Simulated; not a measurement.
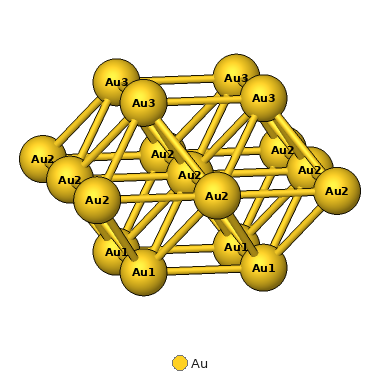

The system is N on an Au(100) slab cut from the Fm-3m phase, its upper half relaxed before the scan (3 atoms of substrate and one adsorbate in a 1 × 1 cell); the picture shows it without the atoms that are moved over the map. N is moved along a line over the surface and along the normal, above a rigid substrate. The first coordinate is: position of N4 along the diagonal of the surface cell, from above Au3; the second: height of N4 above the plane of Au3. The grid has 6 × 8 points; 24 points were computed and 11 follow by symmetry. At 13 points there is no value (left out of the scan, as a rule where atoms come close). Points are written as (first, second). All energies are given in eV relative to the lowest grid point. The runs have no spin polarisation, so an open-shell adsorbate far from the surface lies too high. Method: DFT PBE, scalar-relativistic, plane waves, PAW. Settings: cutoff 420 eV, k-mesh 9×9×1, gaussian smearing 0.1 eV, no spin polarisation.

Range: position of N4 along the diagonal of the surface cell from 0.00 to 3.47 Å; height of N4 above the plane of Au3 from −0.30 to 3.83 Å.

> Predict the map.

The lowest grid point is at (2.08 Å, 0.33 Å) [nearest 4 Au at 2.11 Å]. The highest grid point, (2.08 Å, 3.83 Å), lies 3.44 eV above the lowest.

```
second ↓, first →  0.00  0.69  1.39  2.08  2.77  3.47
             3.83  3.42  3.42  3.43  3.44  3.43  3.42
             3.13  3.08  3.12  3.19  3.21  3.19  3.12
             2.63  2.46  2.58  2.78  2.86  2.78  2.58
             2.23  1.62  1.86  2.24  2.40  2.24  1.86
             1.60  2.39  1.55  1.15  1.37  1.15  1.55
             0.97     –     –  1.49  0.28  1.49     –
             0.33     –     –     –  0.00     –     –
            −0.30     –     –     –  1.46     –     –
```

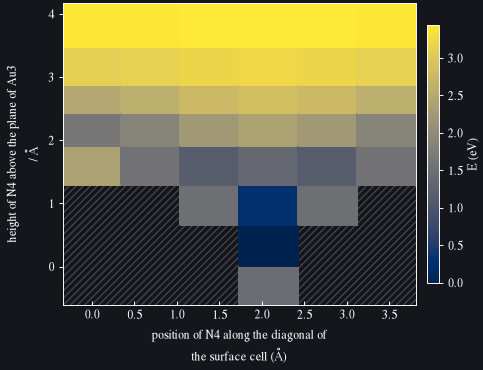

Drawn: one coloured cell a grid point, hatched blanks where no value was computed.

Each point was launched as `dft run input.yaml --threads 1 --pin off --max-ram 3072MiB --backend cpu --events-out ev --progress --plain --runs-dir out`. Time for the 24 points that were run: 5.6 min on 1 thread of Arm Neoverse V1, with other jobs on the host.
